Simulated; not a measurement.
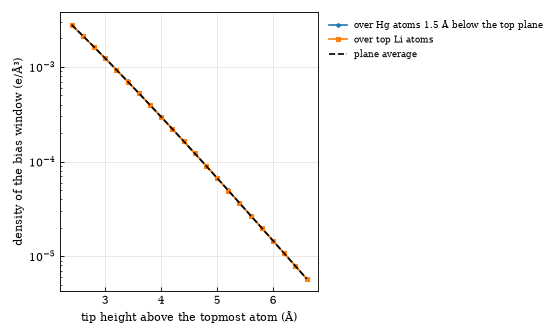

Approach curves over LiHg(100) (Pm-3m bulk, 8 atomic planes (those closer than 0.6 Å count as one), 11 Å, Li-terminated) at a sample bias of +1.00 V.

Model: Tersoff–Hamann, s-wave tip, no tip–sample forces. Bias windows are sharp sums over the levels of the k mesh.

Method: DFT PBE, scalar-relativistic, plane waves, PAW. Cutoff 420 eV, 15 × 15 k-points, Gaussian smearing 0.1 eV, dipole correction. The slab is a cut without reconstruction beyond its cell, at the source's lattice constants, with its lower half held fixed and the rest relaxed. No spin polarisation. Spin–orbit coupling is left out; with Hg it can shift levels and gaps. The run couldn't confirm all of its levels under its output density. The run warns that the functional's potential is rough in the thin density of the vacuum, where the tip is; weak contrasts and barriers may feel it.

```
CELL_PARAMETERS angstrom
3.28700 0.00000 0.00000
0.00000 3.28700 0.00000
0.00000 0.00000 28.50450
ATOMIC_POSITIONS crystal
Hg 0.50000 0.50000 0.29820
Li 0.00000 0.00000 0.35586
Hg 0.50000 0.50000 0.41351
Li 0.00000 0.00000 0.47117
Hg 0.50000 0.50000 0.53088
Li 0.00000 0.00000 0.58822
Hg 0.50000 0.50000 0.64769
Li 0.00000 0.00000 0.70028
```

The last single point, restarted from the relaxation's density, took 100 s on 1 thread of Arm Neoverse V1, on a shared host, peak memory 0.7 GiB.

How fast does the current decay, and what apparent barrier height does that imply?

Near 4 Å the plane average falls as exp(−1.46 z/Å), a factor of 4.3 per ångström, which gives an apparent barrier of 2.0 eV (0.952 eV Å² times the slope squared). The vacuum level lies 2.97 eV above zero bias. The upper edge of the window lies 1.97 eV under it. The curve is still bending at 4 Å, since the potential hasn't yet risen to the vacuum level: further out the slope reaches 1.54 per Å, an apparent barrier of 2.3 eV. That far value is close to 1.97 eV. At 4 Å the 0.50 eV of states nearest the upper edge carry 73 % of the density.
